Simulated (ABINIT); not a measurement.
# BaO (Fm-3m): G0W0 in ABINIT against the plane-wave cutoff

Wanted: the cheapest plane-wave cutoff that holds the gap of BaO (Fm-3m).

Program: ABINIT 10.8.3. Level of theory: LDA and many-body steps on it, plane waves. Results are calculated unless marked as measured.

The database entry behind the starting cell differs from later determinations by our own check (about 0.7 % short), so it need not match the best structure at ambient conditions.

### 1. The starting structure

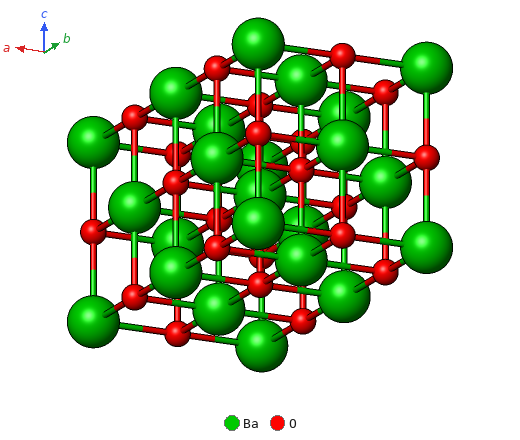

Start, viewed from a free direction; barium green, oxygen red. 1×2×1 cells are drawn. This picture shows the conventional cell, with its axes. Some periodic images of atoms are drawn too.

Coordinates:

```cif
data_structure
_symmetry_space_group_name_H-M 'Fm-3m'
_symmetry_Int_Tables_number 225
_cell_length_a 5.5000
_cell_length_b 5.5000
_cell_length_c 5.5000
_cell_angle_alpha 90.000
_cell_angle_beta 90.000
_cell_angle_gamma 90.000
_cell_volume 166.38
loop_
_atom_site_label
_atom_site_type_symbol
_atom_site_symmetry_multiplicity
_atom_site_Wyckoff_symbol
_atom_site_fract_x
_atom_site_fract_y
_atom_site_fract_z
_atom_site_occupancy
Ba1 Ba 4 a 0.00000 0.00000 0.00000 1
O1 O 4 b 0.50000 0.00000 0.00000 1
```

The cell and positions come from the Crystallography Open Database and are kept as given unless a step says otherwise. Spin-orbit coupling is left out unless a step names it.

### 2. Empty states on the mesh, 4×4×4 mesh, 110 bands

This step: ABINIT 10.8.3; DFT, LDA, plane waves, norm-conserving pseudopotentials.

The sums over transitions need many empty states on a uniform mesh; this step solves for them.

Input file run.abi:

```
acell 3*1.0 Angstrom
rprim 
  -0.000000000000 2.750000000000 2.750000000000
  2.750000000000 -0.000000000000 2.750000000000
  2.750000000000 2.750000000000 -0.000000000000
ntypat 2
znucl 56 8
natom 2
typat 1 2
xred 
  0.000000000000 0.000000000000 0.000000000000
  0.500000000000 0.500000000000 0.500000000000
pp_dirpath "pseudos"
pseudos "Ba.upf, O.upf"
ecut 36
ngkpt 4 4 4
nshiftk 1
shiftk 0 0 0
kptopt 1
chksymbreak 0
irdden 1
istwfk *1
nband 110
prtvol 0
optdriver 6
gwr_task "HDIAGO"
paral_kgb 0
occopt 1
indata_prefix "in"
outdata_prefix "out"
tmpdata_prefix "tmp"
```

Started as:

```bash
OMP_NUM_THREADS=1 mpirun -n 4 abinit run.abi > log
```

Numbers of over 12 decimals in the logs are rounded to 6 here.

The program printed:

```text
.Version 10.8.3 of ABINIT. v10.8.2 released Aug 2026.

 Symmetries : space group Fm -3 m (#225); Bravais cF (face-center cubic)
[... echo of the input left out ...]
== DATASET  1 ==================================================================
-   mpi_nproc: 4, omp_nthreads: 1 (-1 if OMP is not activated)

--- !DatasetInfo
iteration_state: {dtset: 1, }
dimensions: {natom: 2, nkpt: 8, mband: 110, nsppol: 1, nspinor: 1, nspden: 1, mpw: 2914, }
cutoff_energies: {ecut:  36.0, pawecutdg:  -1.0, }
[...]
Direct band gap semiconductor
 Fundamental gap:     1.801 (eV)
   VBM:     5.446 (eV) at k: [ 5.0000E-01,  5.0000E-01,  0.0000E+00]
   CBM:     7.248 (eV) at k: [ 5.0000E-01,  5.0000E-01,  0.0000E+00]
 Direct gap:         1.801 (eV) at k: [ 5.0000E-01,  5.0000E-01,  0.0000E+00]

== END DATASET(S) ==============================================================
================================================================================

 -outvars: echo values of variables after computation  --------
           etotal      0.0000000000E+00
            nband         110
             nkpt           8
          spgroup         225
 [... the other variables as echoed above ...]

 Calculation completed.
```

The job ended after 33 s (4 MPI ranks of Arm Neoverse V2, shared host; peak memory 2 GiB; 2.2 min of CPU time).

Numbers from this step:

```yaml
gap: 1.801 eV
k_of_the_valence_top: 0.5, 0.5, 0
k_of_the_conduction_bottom: 0.5, 0.5, 0
least_direct_gap: 1.801 eV
k_points_computed: 8
lowest_point_of_the_top_converged_band_above_the_valence_top: 86.8994 eV
```

On this mesh the gap is 1.801 eV.

The density comes from a self-consistent run that is not shown.

### 3. Empty states on the mesh, 4×4×4 mesh, 35 bands

run.abi, as its differences from that of step 2:

```diff
@@ -14,3 +14,3 @@
 pseudos "Ba.upf, O.upf"
-ecut 36
+ecut 22
 ngkpt 4 4 4
@@ -20,10 +20,10 @@
 chksymbreak 0
+iscf -2
 irdden 1
 istwfk *1
-nband 110
+nband 35
+nbdbuf 4
+tolwfr 1e-09
+nstep 60
 prtvol 0
-optdriver 6
-gwr_task "HDIAGO"
-paral_kgb 0
-occopt 1
 indata_prefix "in"
```

The program printed:

```text
.Version 10.8.3 of ABINIT. v10.8.2 released Aug 2026.

 Symmetries : space group Fm -3 m (#225); Bravais cF (face-center cubic)
[... echo of the input left out ...]
== DATASET  1 ==================================================================
-   mpi_nproc: 4, omp_nthreads: 1 (-1 if OMP is not activated)

--- !DatasetInfo
iteration_state: {dtset: 1, }
dimensions: {natom: 2, nkpt: 8, mband: 35, nsppol: 1, nspinor: 1, nspden: 1, mpw: 1411, }
cutoff_energies: {ecut:  22.0, pawecutdg:  -1.0, }
[...]
0.86359    0.86359    1.08403    1.08403    1.08403    1.12234    1.12234    1.12234
   1.19590    1.19590    1.19590    1.20516    1.22767    1.22767    1.49960    1.51480
   1.51480    1.55314    1.55314
 prteigrs : prtvol=0 or 1, do not print more k-points.

== END DATASET(S) ==============================================================
================================================================================

 -outvars: echo values of variables after computation  --------
            nband          35
             nkpt           8
          spgroup         225
 [... the other variables as echoed above ...]

 Calculation completed.
```

Wall time 2.7 s (4 MPI ranks); peak memory 0.07 GiB.

This step gave:

* gap: 1.784 eV
* k of the valence top: 0.5, 0.5, 0
* k of the conduction bottom: 0.5, 0.5, 0
* least direct gap: 1.784 eV
* k points computed: 8
* lowest point of the top converged band, above the valence top: 29.13 eV

On this mesh the gap is 1.784 eV.

### 4. Empty states on the mesh, 4×4×4 mesh, 35 bands

run.abi, as its differences from that of step 3:

```diff
@@ -14,3 +14,3 @@
 pseudos "Ba.upf, O.upf"
-ecut 22
+ecut 29
 ngkpt 4 4 4
```

The program printed:

```text
.Version 10.8.3 of ABINIT. v10.8.2 released Aug 2026.

 Symmetries : space group Fm -3 m (#225); Bravais cF (face-center cubic)
[... echo of the input left out ...]
== DATASET  1 ==================================================================
-   mpi_nproc: 4, omp_nthreads: 1 (-1 if OMP is not activated)

--- !DatasetInfo
iteration_state: {dtset: 1, }
dimensions: {natom: 2, nkpt: 8, mband: 35, nsppol: 1, nspinor: 1, nspden: 1, mpw: 2120, }
cutoff_energies: {ecut:  29.0, pawecutdg:  -1.0, }
[...]
0.86071    0.86071    1.08393    1.08393    1.08393    1.12181    1.12181    1.12181
   1.19425    1.19425    1.19425    1.20663    1.22719    1.22719    1.49894    1.51574
   1.51574    1.55201    1.55201
 prteigrs : prtvol=0 or 1, do not print more k-points.

== END DATASET(S) ==============================================================
================================================================================

 -outvars: echo values of variables after computation  --------
            nband          35
             nkpt           8
          spgroup         225
 [... the other variables as echoed above ...]

 Calculation completed.
```

It took 3.6 s on 4 MPI ranks; peak memory 0.24 GiB.

Numbers from this step:

* gap: 1.806 eV
* k of the valence top: 0.5, 0.5, 0
* k of the conduction bottom: 0.5, 0.5, 0
* least direct gap: 1.806 eV
* k points computed: 8
* lowest point of the top converged band, above the valence top: 29.20 eV

On this mesh the gap is 1.806 eV.

### 5. Empty states on the mesh, 4×4×4 mesh, 35 bands

run.abi, as its differences from that of step 4:

```diff
@@ -14,3 +14,3 @@
 pseudos "Ba.upf, O.upf"
-ecut 29
+ecut 45
 ngkpt 4 4 4
```

The program printed:

```text
.Version 10.8.3 of ABINIT. v10.8.2 released Aug 2026.

 Symmetries : space group Fm -3 m (#225); Bravais cF (face-center cubic)
[... echo of the input left out ...]
== DATASET  1 ==================================================================
-   mpi_nproc: 4, omp_nthreads: 1 (-1 if OMP is not activated)

--- !DatasetInfo
iteration_state: {dtset: 1, }
dimensions: {natom: 2, nkpt: 8, mband: 35, nsppol: 1, nspinor: 1, nspden: 1, mpw: 4088, }
cutoff_energies: {ecut:  45.0, pawecutdg:  -1.0, }
[...]
0.86008    0.86008    1.08390    1.08390    1.08390    1.12175    1.12175    1.12175
   1.19391    1.19391    1.19391    1.20688    1.22713    1.22713    1.49887    1.51579
   1.51579    1.55177    1.55177
 prteigrs : prtvol=0 or 1, do not print more k-points.

== END DATASET(S) ==============================================================
================================================================================

 -outvars: echo values of variables after computation  --------
            nband          35
             nkpt           8
          spgroup         225
 [... the other variables as echoed above ...]

 Calculation completed.
```

Wall time 5.9 s (4 MPI ranks); peak memory 0.28 GiB; 23 s of CPU time.

Numbers from this step:

| Property | Result |
| --- | --- |
| gap | 1.801 eV |
| k of the valence top | 0.5, 0.5, 0 |
| k of the conduction bottom | 0.5, 0.5, 0 |
| least direct gap | 1.801 eV |
| k points computed | 8 |
| lowest point of the top converged band, above the valence top | 29.20 eV |

On this mesh the gap is 1.801 eV.

### 6. Screening, 4×4×4 mesh, 31 bands, screening to 106.1 eV

The RPA dielectric matrix is built and inverted for each q.

This step: RPA screening on LDA, plane waves, norm-conserving pseudopotentials.

run.abi, as its differences from that of step 5:

```diff
@@ -14,3 +14,3 @@
 pseudos "Ba.upf, O.upf"
-ecut 45
+ecut 22
 ngkpt 4 4 4
@@ -20,10 +20,11 @@
 chksymbreak 0
-iscf -2
-irdden 1
 istwfk *1
-nband 35
-nbdbuf 4
-tolwfr 1e-09
-nstep 60
-prtvol 0
+occopt 1
+irdwfk 1
+optdriver 3
+nband 31
+ecuteps 3.9
+inclvkb 2
+awtr 1
+symchi 1
 indata_prefix "in"
```

The program printed:

```text
.Version 10.8.3 of ABINIT. v10.8.2 released Aug 2026.

 Symmetries : space group Fm -3 m (#225); Bravais cF (face-center cubic)
[... echo of the input left out ...]
== DATASET  1 ==================================================================
-   mpi_nproc: 4, omp_nthreads: 1 (-1 if OMP is not activated)

--- !DatasetInfo
iteration_state: {dtset: 1, }
dimensions: {natom: 2, nkpt: 8, mband: 31, nsppol: 1, nspinor: 1, nspden: 1, mpw: 1411, }
cutoff_energies: {ecut:  22.0, pawecutdg:  -1.0, }
electrons: {nelect:   1.60000000E+01, charge:   0.00000000E+00, occopt:   1.00000000E+00, tsmear:   1.00000000E-02, }

 SCREENING: Calculation of the susceptibility and dielectric matrices

 Based on a program developped by R.W. Godby, V. Olevano, G. Onida, and L. Reining.
 Incorporated in ABINIT by V. Olevano, G.-M. Rignanese, and M. Torrent.
.Using double precision arithmetic ; gwpc =  8

[... cell and pseudopotentials left out ...]
--------------------------------------------------------------------------------

 ==== K-mesh for the wavefunctions ====
 Number of points in the irreducible wedge :     8
[... list of points left out ...]
 Together with 48 symmetry operations and time-reversal symmetry
 yields    64 points in the full Brillouin Zone.

 ==== Q-mesh for the screening function ====
 Number of points in the irreducible wedge :     8
[... list of points left out ...]
 Together with 48 symmetry operations and time-reversal symmetry
 yields    64 points in the full Brillouin Zone.

 setmesh: FFT mesh size selected  =    24x   24x   24
          total number of points  =        13824

 vcoul_init : cutoff-mode = AUXILIARY_FUNCTION
 q-points for optical limit:   1
     1)      0.000010    0.000020    0.000030

- screening: taking advantage of time-reversal symmetry
- Maximum band index for partially occupied states nbvw = 8
- Remaining bands to be divided among processors   nbcw = 23
- Number of bands treated by each node ~5

 Number of electrons calculated from density =   16.0000; Expected =   16.0000
 average of density, n =  0.057003
 r_s =    1.6119
 omega_plasma =   23.0305 [eV]

 calculating chi0 at frequencies [eV] :
  1    0.000000E+00    0.000000E+00
  2    0.000000E+00    2.303049E+01

--------------------------------------------------------------------------------
  q-point number  1        q = ( 0.000000, 0.000000, 0.000000) [r.l.u.]
--------------------------------------------------------------------------------
[... chi0 elements left out ...]
 For q-point:  0.000010 0.000020 0.000030
  dielectric constant =   4.3761
  dielectric constant without local fields =   4.8475

  Average fulfillment of the sum rule on Im[epsilon] for q-point    1 :     43.50  [%]
[... wings left out ...]
  q-point number  2        q = ( 0.250000, 0.000000, 0.000000) [r.l.u.]
--------------------------------------------------------------------------------
[... chi0 elements left out ...]
  Average fulfillment of the sum rule on Im[epsilon] for q-point    2 :     71.63  [%]

 [... 6 further q-points ...]
```

The job ended after 3.5 s (4 MPI ranks; peak memory 0.37 GiB; 14 s of CPU time).

Numbers from this step:

| Property | Result |
| --- | --- |
| ε∞ with local fields, on this mesh, along the program's q direction | 4.376 |
| the same without local fields | 4.848 |
| plasma frequency | 23.03 eV |
| plane waves in the screening matrix | 113 |

Local fields lower ε∞ by 10 %. On a Γ-centred mesh this coarse the value itself is usually too large, while a short band sum pulls it down.

### 7. 22 Ha

This step: G0W0 on LDA, plane waves, norm-conserving pseudopotentials.

run.abi, as its differences from that of step 6:

```diff
@@ -23,8 +23,17 @@
 irdwfk 1
-optdriver 3
+optdriver 4
 nband 31
+gwcalctyp 0
+ecutsigx 22
+symsigma 1
+nkptgw 2
+kptgw 
+  0.5000000000 0.5000000000 0.0000000000
+  0.0000000000 0.0000000000 0.0000000000
+bdgw 
+  6 10
+  6 12
 ecuteps 3.9
-inclvkb 2
-awtr 1
-symchi 1
+irdscr 1
+ppmodel 1
 indata_prefix "in"
```

The program printed:

```text
.Version 10.8.3 of ABINIT. v10.8.2 released Aug 2026.

 Symmetries : space group Fm -3 m (#225); Bravais cF (face-center cubic)
[... echo of the input left out ...]
== DATASET  1 ==================================================================
-   mpi_nproc: 4, omp_nthreads: 1 (-1 if OMP is not activated)

--- !DatasetInfo
iteration_state: {dtset: 1, }
dimensions: {natom: 2, nkpt: 8, mband: 31, nsppol: 1, nspinor: 1, nspden: 1, mpw: 1411, }
cutoff_energies: {ecut:  22.0, pawecutdg:  -1.0, }
electrons: {nelect:   1.60000000E+01, charge:   0.00000000E+00, occopt:   1.00000000E+00, tsmear:   1.00000000E-02, }

 SIGMA: Calculation of the GW corrections

 Based on a program developped by R.W. Godby, V. Olevano, G. Onida, and L. Reining.
 Incorporated in ABINIT by V. Olevano, G.-M. Rignanese, and M. Torrent.
.Using double precision arithmetic ; gwpc =  8

[... cell and pseudopotentials left out ...]
--------------------------------------------------------------------------------

 ==== K-mesh for the wavefunctions ====
 Number of points in the irreducible wedge :     8
[... list of points left out ...]
 Together with 48 symmetry operations and time-reversal symmetry
 yields    64 points in the full Brillouin Zone.

 ==== Q-mesh for screening function ====
 Number of points in the irreducible wedge :     8
[... list of points left out ...]
 Together with 48 symmetry operations and time-reversal symmetry
 yields    64 points in the full Brillouin Zone.

 vcoul_init : cutoff-mode = AUXILIARY_FUNCTION
 q-points for optical limit:   1
     1)      0.000010    0.000020    0.000030
 setmesh: FFT mesh size selected  =    32x   32x   32
          total number of points  =        32768

 Number of electrons calculated from density =   16.0000; Expected =   16.0000
 average of density, n =  0.057003
 r_s =    1.6119
 omega_plasma =   23.0305 [eV]

 === KS Band Gaps ===
  >>>> For spin  1
   Minimum direct gap =   1.7838 [eV], located at k-point      :   0.5000  0.5000  0.0000
   Fundamental gap    =   1.7838 [eV], Top of valence bands at :   0.5000  0.5000  0.0000
                                       Bottom of conduction at :   0.5000  0.5000  0.0000
 SIGMA fundamental parameters:
 PLASMON POLE MODEL  1
 number of plane-waves for SigmaX                 1411
 number of plane-waves for SigmaC and W            113
 number of plane-waves for wavefunctions          1411
 number of bands                                    31
 number of independent spin polarizations            1
 number of spinorial components                      1
 number of k-points in IBZ                           8
 number of q-points in IBZ                           8
 number of symmetry operations                      48
 number of k-points in BZ                           64
 number of q-points in BZ                           64
 number of frequencies for dSigma/dE                 9
 frequency step for dSigma/dE [eV]                0.25
 number of omega for Sigma on real axis              0
 max omega for Sigma on real axis  [eV]           0.00
 zcut for avoiding poles [eV]                     0.10

 EPSILON^-1 parameters (SCR file):
 dimension of the eps^-1 matrix on file            113
 dimension of the eps^-1 matrix used               113
 number of plane-waves for wavefunctions          1411
 number of bands                                    31
 number of q-points in IBZ                           8
 number of frequencies                               2
 number of real frequencies                          1
 number of imag frequencies                          1

 matrix elements of self-energy operator (all in [eV])

 Perturbative Calculation

--- !SelfEnergy_ee
iteration_state: {dtset: 1, }
kpoint     : [   0.500,    0.500,    0.000, ]
spin       : 1
KS_gap     :    1.784
QP_gap     :    3.089
Delta_QP_KS:    1.305
data: !SigmaeeData |
     Band     E0 <VxcDFT>   SigX SigC(E0)      Z dSigC/dE  Sig(E)    E-E0       E
        6   5.251 -18.307 -23.286   4.761   0.773  -0.294 -18.476  -0.169   5.082
        7   5.251 -18.307 -23.286   4.761   0.773  -0.294 -18.476  -0.169   5.082
        8   5.478 -18.292 -23.115   4.603   0.778  -0.286 -18.463  -0.170   5.308
        9   7.262  -9.089  -4.489  -3.262   0.848  -0.179  -7.955   1.135   8.396
       10  11.469 -11.834  -6.660  -3.342   0.839  -0.192 -10.297   1.537  13.006

--- !SelfEnergy_ee
iteration_state: {dtset: 1, }
kpoint     : [   0.000,    0.000,    0.000, ]
spin       : 1
KS_gap     :    3.867
QP_gap     :    5.189
Delta_QP_KS:    1.322
data: !SigmaeeData |
     Band     E0 <VxcDFT>   SigX SigC(E0)      Z dSigC/dE  Sig(E)    E-E0       E
        6   4.970 -18.186 -23.304   4.890   0.769  -0.300 -18.362  -0.175   4.795
[...]
10  10.101 -10.118  -4.934  -3.481   0.844  -0.185  -8.681   1.437  11.538
       11  10.101 -10.118  -4.934  -3.481   0.844  -0.185  -8.681   1.437  11.538
       12  10.101 -10.118  -4.934  -3.481   0.844  -0.185  -8.681   1.437  11.538

== END DATASET(S) ==============================================================
================================================================================

 -outvars: echo values of variables after computation  --------
           etotal      0.0000000000E+00
            nband          31
             nkpt           8
          spgroup         225
 [... the other variables as echoed above ...]

 Calculation completed.
```

Wall time 2.5 s (4 MPI ranks); peak memory 0.11 GiB.

This step gave:

* G0W0 gap on the points computed: 3.088 eV
* starting gap on the mesh: 1.784 eV
* k of the valence top: 0.5, 0.5, 0
* k of the conduction bottom: 0.5, 0.5, 0
* Z at the valence top: 0.778
* Z at the conduction bottom: 0.848
* least direct G0W0 gap on the computed points: 3.088 eV

[end of part 1 of 2]

[Paths, hosts, dates, memory and timing lines, banners, echoed tables and standing remarks are left out of the program output.]

[Logs are printed without paths, hosts, clocks, repeated set-up lines and the standing remarks that a program may print on its own settings, such as how far it seeks lower states.]

[Runs of the session that timed out or met a known fault of the program may be left out.]

[Hosts, paths, dates, database ids (printed as entryN), source tags and the programs' standing remarks are cut or masked in the printed files.]

[G0W0 gaps are taken among the corrected bands and points alone; a level outside them can change the order at an edge.]

[Where the unnamed code stands beside ABINIT at settings called matched, ABINIT's density can come from a denser mesh and the files from another edition; pairs whose starting gaps differed by over 0.03 eV were left out, so agreement reads better than it is.]
